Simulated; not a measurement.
## Charge state +1 of Na_Al in AlN (F-43m)

How does the lattice of AlN (F-43m) respond to Na_Al at charge +1, and which states lie at the filling edge? The model is a cell of 54 host atoms with 1 Al taken out and 1 Na put in.

Calculated with an electronic-structure code; plane-wave PAW DFT, r2SCAN; relaxation and single points of a defect supercell at fixed charge in a uniform background.

## 1. The structure

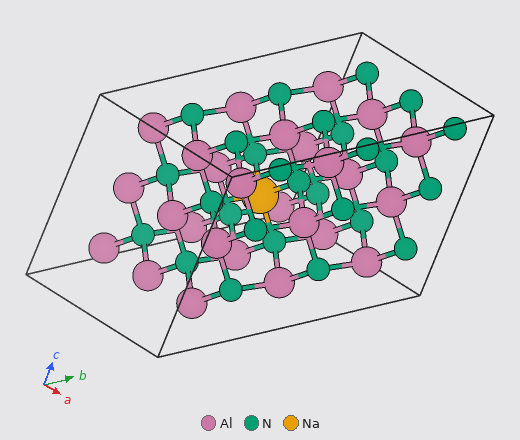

Start, viewed slightly off an axis; aluminium pink, nitrogen teal, sodium orange.

The cell holds 54 atoms: 26 Al, 27 N and 1 Na. Its edges and angles: a = 9.269 Å, b = 9.269 Å, c = 9.269 Å, α = 60.0°, β = 60.0°, γ = 60.0°. It derives from AlN (space group F-43m). Nearest the centre at fractional (0.333, 0.667, 0.667): Na35 at 0.00 Å, N34 at 1.89 Å, N30 at 1.89 Å, N18 at 1.89 Å, N36 at 1.89 Å, Al23 at 3.09 Å, Al31 at 3.09 Å, Al5 at 3.09 Å. The cell carries charge +1.

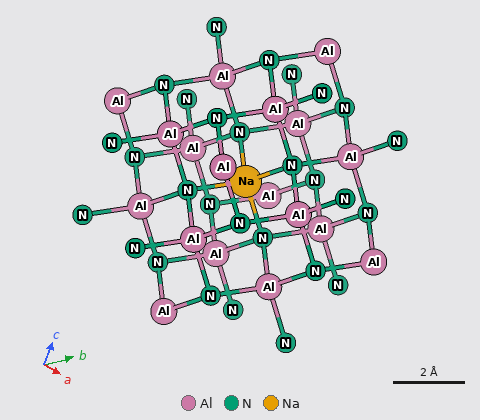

The atoms within 5 Å of the centre.

As a file:

```xyz
54
Lattice="0.0000 6.5542 6.5542 6.5542 0.0000 6.5542 6.5542 6.5542 0.0000" Properties=species:S:1:pos:R:3 pbc="T T T"
Al    0.0000    0.0000    0.0000
N     1.0924    1.0924    1.0924
Al    2.1847    2.1847    0.0000
N     3.2771    3.2771    1.0924
Al    4.3695    4.3695    0.0000
N     5.4618    5.4618    1.0924
Al    2.1847    0.0000    2.1847
N     3.2771    1.0924    3.2771
Al    4.3695    2.1847    2.1847
N     5.4618    3.2771    3.2771
Al    6.5542    4.3695    2.1847
N     7.6466    5.4618    3.2771
Al    4.3695    0.0000    4.3695
N     5.4618    1.0924    5.4618
Al    6.5542    2.1847    4.3695
N     7.6466    3.2771    5.4618
Al    8.7389    4.3695    4.3695
N     9.8313    5.4618    5.4618
Al    0.0000    2.1847    2.1847
N     1.0924    3.2771    3.2771
Al    2.1847    4.3695    2.1847
N     3.2771    5.4618    3.2771
Al    4.3695    6.5542    2.1847
N     5.4618    7.6466    3.2771
Al    2.1847    2.1847    4.3695
N     3.2771    3.2771    5.4618
Al    4.3695    4.3695    4.3695
N     5.4618    5.4618    5.4618
Al    6.5542    6.5542    4.3695
N     7.6466    7.6466    5.4618
Al    4.3695    2.1847    6.5542
N     5.4618    3.2771    7.6466
Al    6.5542    4.3695    6.5542
N     7.6466    5.4618    7.6466
Na    8.7389    6.5542    6.5542
N     9.8313    7.6466    7.6466
Al    0.0000    4.3695    4.3695
N     1.0924    5.4618    5.4618
Al    2.1847    6.5542    4.3695
N     3.2771    7.6466    5.4618
Al    4.3695    8.7389    4.3695
N     5.4618    9.8313    5.4618
Al    2.1847    4.3695    6.5542
N     3.2771    5.4618    7.6466
Al    4.3695    6.5542    6.5542
N     5.4618    7.6466    7.6466
Al    6.5542    8.7389    6.5542
N     7.6466    9.8313    7.6466
Al    4.3695    4.3695    8.7389
N     5.4618    5.4618    9.8313
Al    6.5542    6.5542    8.7389
N     7.6466    7.6466    9.8313
Al    8.7389    8.7389    8.7389
N     9.8313    9.8313    9.8313
```

The host's dielectric constants go in as inputs: 4.64 for the electrons alone, 8.51 with the ions, computed on the host (DFPT, PBEsol, on the r2SCAN cell), and a cell off the functional's own equilibrium shifts the ionic part.

The cell's shortest repeat is 9.3 Å.

Spin is on, and the cell's moment is fixed at 1 μB.

## 2. Geometry, r2SCAN

Each atom starts 0.05 Å or so off its site in a random direction: a symmetric start keeps its symmetry, and would miss off-centre moves and Jahn–Teller distortions. Forces are taken at one point at (¼, ¼, ¼). The cell holds 1 electron fewer than the neutral one, with a uniform background that keeps it neutral on the whole. The electron count is odd, so at least one spin is unpaired; this run locks the moment at 1 μB.

The input, qp1_M1.relax/input.yaml:

```yaml
crystal:
  lattice:
    - [0.0, 6.55418986, 6.55418986]
    - [6.55418986, 0.0, 6.55418986]
    - [6.55418986, 6.55418986, 0.0]
  atoms:
    - { symbol: Al, position: [0.0, 0.0, 0.0] }
    - { symbol: "N", position: [0.08333333, 0.08333333, 0.08333333] }
    - { symbol: Al, position: [0.0, 0.0, 0.33333333] }
    - { symbol: "N", position: [0.08333333, 0.08333333, 0.41666667] }
    - { symbol: Al, position: [0.0, 0.0, 0.66666667] }
    - { symbol: "N", position: [0.08333333, 0.08333333, 0.75] }
    - { symbol: Al, position: [0.0, 0.33333333, 0.0] }
    - { symbol: "N", position: [0.08333333, 0.41666667, 0.08333333] }
    - { symbol: Al, position: [0.0, 0.33333333, 0.33333333] }
    - { symbol: "N", position: [0.08333333, 0.41666667, 0.41666667] }
    - { symbol: Al, position: [0.0, 0.33333333, 0.66666667] }
    - { symbol: "N", position: [0.08333333, 0.41666667, 0.75] }
    - { symbol: Al, position: [0.0, 0.66666667, 0.0] }
    - { symbol: "N", position: [0.08333333, 0.75, 0.08333333] }
    - { symbol: Al, position: [0.0, 0.66666667, 0.33333333] }
    - { symbol: "N", position: [0.08333333, 0.75, 0.41666667] }
    - { symbol: Al, position: [0.0, 0.66666667, 0.66666667] }
    - { symbol: "N", position: [0.08333333, 0.75, 0.75] }
    - { symbol: Al, position: [0.33333333, 0.0, 0.0] }
    - { symbol: "N", position: [0.41666667, 0.08333333, 0.08333333] }
    - { symbol: Al, position: [0.33333333, 0.0, 0.33333333] }
    - { symbol: "N", position: [0.41666667, 0.08333333, 0.41666667] }
    - { symbol: Al, position: [0.33333333, 0.0, 0.66666667] }
    - { symbol: "N", position: [0.41666667, 0.08333333, 0.75] }
    - { symbol: Al, position: [0.33333333, 0.33333333, 0.0] }
    - { symbol: "N", position: [0.41666667, 0.41666667, 0.08333333] }
    - { symbol: Al, position: [0.33333333, 0.33333333, 0.33333333] }
    - { symbol: "N", position: [0.41666667, 0.41666667, 0.41666667] }
    - { symbol: Al, position: [0.33333333, 0.33333333, 0.66666667] }
    - { symbol: "N", position: [0.41666667, 0.41666667, 0.75] }
    - { symbol: Al, position: [0.33333333, 0.66666667, 0.0] }
    - { symbol: "N", position: [0.41666667, 0.75, 0.08333333] }
    - { symbol: Al, position: [0.33333333, 0.66666667, 0.33333333] }
    - { symbol: "N", position: [0.41666667, 0.75, 0.41666667] }
    - { symbol: Na, position: [0.33333333, 0.66666667, 0.66666667] }
    - { symbol: "N", position: [0.41666667, 0.75, 0.75] }
    - { symbol: Al, position: [0.66666667, 0.0, 0.0] }
    - { symbol: "N", position: [0.75, 0.08333333, 0.08333333] }
    - { symbol: Al, position: [0.66666667, 0.0, 0.33333333] }
    - { symbol: "N", position: [0.75, 0.08333333, 0.41666667] }
    - { symbol: Al, position: [0.66666667, 0.0, 0.66666667] }
    - { symbol: "N", position: [0.75, 0.08333333, 0.75] }
    - { symbol: Al, position: [0.66666667, 0.33333333, 0.0] }
    - { symbol: "N", position: [0.75, 0.41666667, 0.08333333] }
    - { symbol: Al, position: [0.66666667, 0.33333333, 0.33333333] }
    - { symbol: "N", position: [0.75, 0.41666667, 0.41666667] }
    - { symbol: Al, position: [0.66666667, 0.33333333, 0.66666667] }
    - { symbol: "N", position: [0.75, 0.41666667, 0.75] }
    - { symbol: Al, position: [0.66666667, 0.66666667, 0.0] }
    - { symbol: "N", position: [0.75, 0.75, 0.08333333] }
    - { symbol: Al, position: [0.66666667, 0.66666667, 0.33333333] }
    - { symbol: "N", position: [0.75, 0.75, 0.41666667] }
    - { symbol: Al, position: [0.66666667, 0.66666667, 0.66666667] }
    - { symbol: "N", position: [0.75, 0.75, 0.75] }
  host:
    repeats: [3, 3, 3]
    atoms:
      - { symbol: Al, position: [0.0, 0.0, 0.0] }
      - { symbol: "N", position: [0.25, 0.25, 0.25] }
total_charge: 1
basis:
  ecutwfc: 500
  xc_grid: 2
hamiltonian:
  xc: r2scan
  pseudopotentials: { kind: paw, paw: { folder: soft_1 } }
kpoints:
  mp_grid: { grid: [1, 1, 1], shift: [0.25, 0.25, 0.25] }
magnetization:
  spin_polarized: true
  initial_magnetization: 1
  spin_locking: { lock_magnetization: hard }
scf:
  occupations: { method: fixed }
  max_iter: 60
output:
  forces: true
  charged_corrections:
    epsilon: 4.64
    static_epsilon: 8.51
    defect_position: [0.333333, 0.666667, 0.666667]
relax:
  f_tol: 0.02
  max_steps: 80
  random_displacement: { amplitude: 0.05, seed: 439 }
checkpoint:
  write: "../qp1_M1.relax.run"
  compress: false
  write_wavefunctions: true
  write_every: 100000
```

Run with:

```
dft run input.yaml --threads 4 --pin off --max-ram 7536MiB --backend cpu --events-out ev --progress --plain --runs-dir out
```

Numbers of over 12 decimals in the logs are rounded to 6 here.

What it wrote:

```text
[... repeated set-up lines and file paths are left out, and long positions are rounded to six places ...]
Warning: This run holds its total moment fixed (magnetization.spin_locking.lock_magnetization: hard) and mixes its density by anderson or broyden (scf.mixing.algorithm, typed or taken by auto). [...]
Engine: dft, aarch64-unknown-linux-gnu
Pseudopotentials: kind: paw
Pseudopotential: Al, paw, valence charge 3, recommended cutoff 500 eV (meta_gga), soft_1/Al.paw
Pseudopotential: N, paw, valence charge 5, recommended cutoff 500 eV (meta_gga), soft_1/N.paw
Pseudopotential: Na, paw, valence charge 9, recommended cutoff 500 eV (meta_gga), soft_1/Na.paw
Functional definition: r2SCAN
  parameter k0 = 0.174
  parameter k1 = 0.065
  parameter a1 = 4.9479
  exchange = r2scan_x(k0 = k0, k1 = k1, a1 = a1)
  correlation = r2scan_c
Crystal: 54 atoms, lattice volume = 563.102 Å³
Basis set: ecut = 500 eV, 14331 PW (Γ), exchange–correlation on 144×144×144 points (8 copies of the dense FFT grid, shifted against one another)
Bands: 165, of which v1, the nominal top of the filled ones, is band 111 counted from 1 (110 counted from 0)
Symmetry: 1 space group operations
k-points: 1
Non-local potential: Al, projectors of the file, l = 0: 2, l = 1: 2, l = 2: 1
Non-local potential: N, projectors of the file, l = 0: 2, l = 1: 2, l = 2: 1
Non-local potential: Na, projectors of the file, l = 0: 3, l = 1: 2, l = 2: 1
PAW form: soft (Blöchl's): semilocal exchange-correlation on the pseudo side does not see the compensation charge
PAW frozen core: Al, regenerated for the run's functional (the file was generated under x = pbe(κ = 0.804, μ = 0.219515), c = pbe(β = 0.066725))
PAW frozen core: N, regenerated for the run's functional (the file was generated under x = pbe(κ = 0.804, μ = 0.219515), c = pbe(β = 0.066725))
PAW frozen core: Na, regenerated for the run's functional (the file was generated under x = pbe(κ = 0.804, μ = 0.219515), c = pbe(β = 0.066725))
PAW one-centre angular grid: Al, 302 points (default); XC on 160 Gauss nodes
PAW one-centre angular grid: N, 302 points (default); XC on 160 Gauss nodes
PAW one-centre angular grid: Na, 302 points (default); XC on 317 of its mesh's 2451 points in the sphere
Initial density: superposition of atomic densities (chi_scale 0.1, normalization cell, long waves kept (reshape's long-wave potential 0.17 eV rms))
Starting moments: Σ|m| = 1 μB on 54 of 54 sites
Initial wavefunctions: pseudopotential atomic-orbital guess
Functional: x = r2scan, c = r2scan; τ floored in thin density (d = 2e-4 eV/Å³)
SCF iter   1: F=—  HF=-26040.789835 eV  |F-HF|=—  |Δ(HF+E_count)|=         —  Δρ=7.04e-2 (↑7.04e-2 ↓6.94e-2)  dr2=1.48e2  dr2_τ=3.64e0  dr2_m=5.79e-2  M=1.000 μB ∫|m|=1.006 μB  β_m=1.20  ethr=3.10e-3  ⟨swp⟩=5.0  Hψ=1059  notcnv=0  defer=104
preconditioner: auto → Resta (q_TF=auto, 2.334 Å⁻¹)  ε∞=3.3  [insulator: Δε(μ)=0.119 eV  Ē_g=15.196 eV  n_scr=112 (ndim 8)  ℏωp=22.8 eV  f_vac=0.000  ε∞_Penn≈3.3]
spin=Collinear: Resta preconditioning applied to the charge; magnetization (m = ρ↑ − ρ↓) channel mixes plain (no charge-response kernel on spin).
SCF iter   2: F=—  HF=-26013.943267 eV  |F-HF|=—  |Δ(HF+E_count)|=    2.68e1  Δρ=4.26e-2 (↑3.87e-2 ↓4.26e-2)  dr2=4.53e1  dr2_τ=5.59e-1  dr2_m=2.89e-1  M=1.000 μB ∫|m|=1.266 μB  β_m=1.20  ethr=3.10e-3  ⟨swp⟩=3.0  Hψ=578  notcnv=0  defer=105  κ⁻¹=1.0e0(r=1)
SCF iter   3: F=—  HF=-26009.908816 eV  |F-HF|=—  |Δ(HF+E_count)|=    4.03e0  Δρ=2.92e-2 (↑2.91e-2 ↓2.92e-2)  dr2=2.34e1  dr2_τ=4.02e-1  dr2_m=4.52e-2  M=1.000 μB ∫|m|=1.414 μB  β_m=1.20  ethr=3.10e-3  ⟨swp⟩=2.0  Hψ=572  notcnv=0  defer=102  κ⁻¹=5.6e-1(r=2)
SCF iter   4: F=—  HF=-26009.232360 eV  |F-HF|=—  |Δ(HF+E_count)|=   6.76e-1  Δρ=2.05e-2 (↑2.05e-2 ↓1.83e-2)  dr2=7.80e0  dr2_τ=1.67e-1  dr2_m=1.98e-1  M=1.000 μB ∫|m|=2.983 μB  β_m=1.20  ethr=3.10e-3  ⟨swp⟩=3.0  Hψ=458  notcnv=0  defer=102  κ⁻¹=1.7e-1(r=3)
SCF iter   5: F=—  HF=-26009.231711 eV  |F-HF|=—  |Δ(HF+E_count)|=   6.49e-4  Δρ=1.38e-2 (↑1.38e-2 ↓1.36e-2)  dr2=3.19e0  dr2_τ=4.28e-2  dr2_m=4.49e-2  M=1.000 μB ∫|m|=3.279 μB  β_m=1.20  ethr=3.10e-3  ⟨swp⟩=2.0  Hψ=373  notcnv=0  defer=103  κ⁻¹=1.5e-2(r=4)
SCF iter   6: F=—  HF=-26009.616235 eV  |F-HF|=—  |Δ(HF+E_count)|=   3.85e-1  Δρ=1.78e-2 (↑1.78e-2 ↓9.32e-3)  dr2=2.92e0  dr2_τ=5.25e-2  dr2_m=4.22e-1  M=1.000 μB ∫|m|=3.150 μB  β_m=1.20  ethr=1.44e-3  ⟨swp⟩=2.0  Hψ=376  notcnv=0  defer=104  κ⁻¹=4.3e-3(r=5)
SCF iter   7: F=—  HF=-26009.817772 eV  |F-HF|=—  |Δ(HF+E_count)|=   2.02e-1  Δρ=1.17e-2 (↑1.17e-2 ↓7.42e-3)  dr2=1.88e0  dr2_τ=2.38e-2  dr2_m=9.99e-2  M=1.000 μB ∫|m|=3.219 μB  β_m=1.20  ethr=1.32e-3  ⟨swp⟩=2.0  Hψ=338  notcnv=0  defer=102  κ⁻¹=1.8e-3(r=6)
SCF iter   8: F=—  HF=-26009.762778 eV  |F-HF|=—  |Δ(HF+E_count)|=   5.50e-2  Δρ=4.57e-3 (↑4.57e-3 ↓4.51e-3)  dr2=4.70e-1  dr2_τ=3.96e-3  dr2_m=6.78e-3  M=1.000 μB ∫|m|=3.227 μB  β_m=1.20  ethr=8.52e-4  ⟨swp⟩=2.5  Hψ=545  notcnv=0  defer=104  κ⁻¹=4.2e-4(r=7)
SCF iter   9: F=—  HF=-26009.803698 eV  |F-HF|=—  |Δ(HF+E_count)|=   4.09e-2  Δρ=2.41e-3 (↑1.91e-3 ↓2.41e-3)  dr2=8.36e-2  dr2_τ=1.34e-3  dr2_m=4.25e-3  M=1.000 μB ∫|m|=3.135 μB  β_m=1.20  ethr=2.13e-4  ⟨swp⟩=2.5  Hψ=445  notcnv=0  defer=105  κ⁻¹=1.4e-4(r=8)
[...]
relax step   6: F+E_penalty+E_count = -26014.10225200 eV  Δ(F+E_penalty+E_count) = -4.029e-3 eV  max|allowed force component| = 8.514e-3 eV/Å  Δτ_max = 0.0097 Å  (10 SCF iters, accepted)
NSCF: frozen V_eff on 1 k-points
the band table was solved once a step of the walk had ended and its energy, with any forces and stress, was formed, with the checks that follow a solve (1923 applications of the Hamiltonian). They found nothing against the state; [...]
iter 1 solved again at ethr=1.61e-11 eV; its pass at ethr=3.10e-3 eV (dr2=3.57e-8 eV) is discarded
SCF iter   1: F=—  HF=-26014.102252 eV  |F-HF|=—  |Δ(HF+E_count)|=         —  Δρ=1.73e-6 (↑1.70e-6 ↓1.73e-6)  dr2=3.57e-8  dr2_τ=1.06e-9  dr2_m=1.50e-9  M=1.000 μB ∫|m|=3.166 μB  β_m=1.20  ethr=1.61e-11  ⟨swp⟩=1.0  Hψ=918  notcnv=0
SCF iter   2: F=-26014.102252 eV  HF=-26014.102252 eV  |F-HF|=8.29e-9  |Δ(HF+E_count)|=   1.34e-8  Δρ=1.26e-6 (↑1.18e-6 ↓1.26e-6)  dr2=2.14e-8  dr2_τ=4.27e-10  dr2_m=3.27e-10  M=1.000 μB ∫|m|=3.166 μB  ethr=1.61e-11  ⟨swp⟩=3.0  Hψ=641  notcnv=0
SCF 7 converged in 2 iterations: F = -26014.102252 eV  dr2 = 2.14e-8
NSCF: frozen V_eff on 1 k-points
the band table was solved once a step of the walk had ended and its energy, with any forces and stress, was formed, with the checks that follow a solve (1272 applications of the Hamiltonian). They found nothing against the state; [...]
SCF converged after 2 iterations
Stability not checked: this state was not tested for a lower state beside it, because the mixer in use, unlike msr1, does not test its closes by its own steps (another_mixer; see scf.mixing.algorithm and scf.lower_state_search)
Magnetization: 1.0000 μB (111.0000 up, 110.0000 down)
Absolute magnetization: 3.1766 μB (∫|ρ↑−ρ↓|, with the PAW one-centre terms)
Spin contamination: 1.0251 ħ² per cell (⟨S²⟩ above its minimum at these occupations)
Per-site moments (μB) at R_I (Å): [(-4.702104977450783e-5, 0.779177), (-0.000324428, 0.777395), (3.2889861446073325e-5, 0.779626), [... 51 left out ...]
Free energy (F): -26014.102252 eV
Harris-Foulkes:  -26014.102252 eV  (|F-HF|=8.29e-9)
Internal energy: -26014.102252 eV  (E = F + TS)
E sigma→0 (E₀):  -26014.102252 eV
Fermi energy:    6.707648 (↑ 6.605069, ↓ 6.707648) eV
--- Per-component energies (eV) ---
  E_band       = 102.684216
  E_kinetic    = 4342.781173
  E_local      = -7122.528173  (includes V_loc(G=0)·N_el)
  E_nonlocal   = 1451.640441
  E_hartree    = 2609.835974
  E_xc         = -2588.420510
  E_vxc        = -3186.469913  (∫ρ·V_xc dr)
  E_paw        = -16158.508642  (= ΣΔE_a)
  E_vpaw       = -774.114423  (= ΣTr[D̂ρ^β])
  E_aug_tail   = -0.000272  (compensation charges beyond the density's cutoff)
  E_vtau       = 171.702825  (kinetic-family band-sum trace: ∫τ·v_τ [+ j·A + Jᵃ·Aᵃ] dr)
  E_ewald      = -8546.514916
  E_core_change = -2.387327  (= ΣΔE_core)
  E_smearing   = -0.000000  (= −TS)
  E_closure    = -0.000000  (closes the sum)
  E_deformation_potential = 17.162384  (in the stress; not in F)
  Σ components = -26014.102252   (vs F -26014.102252, Δ=0.00e0)
--- Forces (eV/Å), atoms counted from 1 ---
  atom   1  Al    -0.00041562    -0.00155663    -0.00319532
  atom   2  N      0.00069687     0.00322047    -0.00159289
  [... 2 atoms left out ...]
  atom   5  Al     0.00022033     0.00064702    -0.00080290
  [... 7 atoms left out ...]
  atom  13  Al     0.00062741     0.00082263     0.00187062
  [... 4 atoms left out ...]
  atom  18  N      0.00157019     0.00429477     0.00356593
  [... 4 atoms left out ...]
  atom  23  Al    -0.00218118    -0.00122040     0.00165930
  [... 6 atoms left out ...]
  atom  30  N      0.00051791     0.00127929     0.00454696
  atom  31  Al    -0.00148750     0.00215209    -0.00258073
  [... 2 atoms left out ...]
  atom  34  N      0.00008844     0.00052816     0.00443858
  atom  35  Na    -0.00587378    -0.00555368    -0.00493466
  atom  36  N      0.00323160     0.00044550     0.00012351
  [... 16 atoms left out ...]
  atom  53  Al     0.00133272     0.00158989     0.00209597
  [... 1 atom left out ...]
  max |Σ_I F_I| component: 3.21e-2 eV/Å
--- Charged-cell corrections in eV (Makov–Payne, q = +1.000 e, ε = 8.510) ---
  F (periodic)     = -26014.102252  (uncorrected; the corrections below are reported, never added to it)
  E_corr1          = +0.295917  (monopole, q²α_M/2εL)
  F Makov-Payne    = -26013.806335  (F + E_corr1; no measured alignment; for a localised charge, not one spread in a band: unchecked)
  no potential alignment in this run, which stands beside a crystal: run the host's input off dft write-host-input, and read the two finished runs by dft place-levels (neither reads a slab, a wire or a sheet, whose cell leaves a vacuum)
--- Band table (eV) ---
  k-point 0 ↑: bands = ["-45.2872", "-15.7889", "-15.7885", "-15.7823", [... 157 left out ...] "18.1347", "18.2742", "18.5861", "18.7415"]
  k-point 0 ↓: bands = ["-45.2781", "-15.8169", "-15.7516", "-15.7515", [... 157 left out ...] "18.1890", "18.2592", "18.5785", "18.7553"]
--- Relaxed structure (6 steps of the walk, 5 accepted, 0 SCFs on fresh bases) ---
  F+E_penalty+E_count = -26014.10225200 eV   max|allowed force component| = 8.514e-3 eV/Å
  atoms:
    - { symbol: Al, position: [-0.000137, 9.344416739325392e-5, -0.001153] }
    - { symbol: N, position: [0.083806, 0.083299, 0.082034] }
    [... 2 atoms left out ...]
    - { symbol: Al, position: [-0.002145, 0.006085, 0.663028] }
    [... 7 atoms left out ...]
    - { symbol: Al, position: [-0.002154, 0.664273, 0.004855] }
    [... 4 atoms left out ...]
    - { symbol: N, position: [0.046897, 0.762617, 0.761379] }
    [... 4 atoms left out ...]
    - { symbol: Al, position: [0.330666, 0.010283, 0.662434] }
    [... 6 atoms left out ...]
    - { symbol: N, position: [0.429559, 0.380010, 0.761398] }
    - { symbol: Al, position: [0.330690, 0.663681, 0.009065] }
    [... 2 atoms left out ...]
    - { symbol: N, position: [0.429484, 0.762532, 0.379046] }
    - { symbol: Na, position: [0.335729, 0.668861, 0.667942] }
    - { symbol: N, position: [0.432289, 0.765230, 0.764003] }
    [... 16 atoms left out ...]
    - { symbol: Al, position: [0.677306, 0.663626, 0.662387] }
    [... 1 atom left out ...]
```

Elapsed: 3.6 min, on 4 threads of Arm Neoverse N1, shared host; peak memory 1.8 GiB; 14 min of CPU time.

(Part 1 of 2 ends here.)

[Logs are printed without paths, hosts, clocks, repeated set-up lines and the standing remarks that a program may print on its own settings, such as how far it seeks lower states.]

[Hosts, paths, dates, database ids (printed as entryN), source tags and the programs' standing remarks are cut or masked in the printed files.]

[A defect's name tells the site on which it was built; relaxed atoms can leave that site.]

[For some hosts the program warned that the k-mesh of the response run may be too coarse for force constants and the static dielectric constant; such warnings are not shown here.]
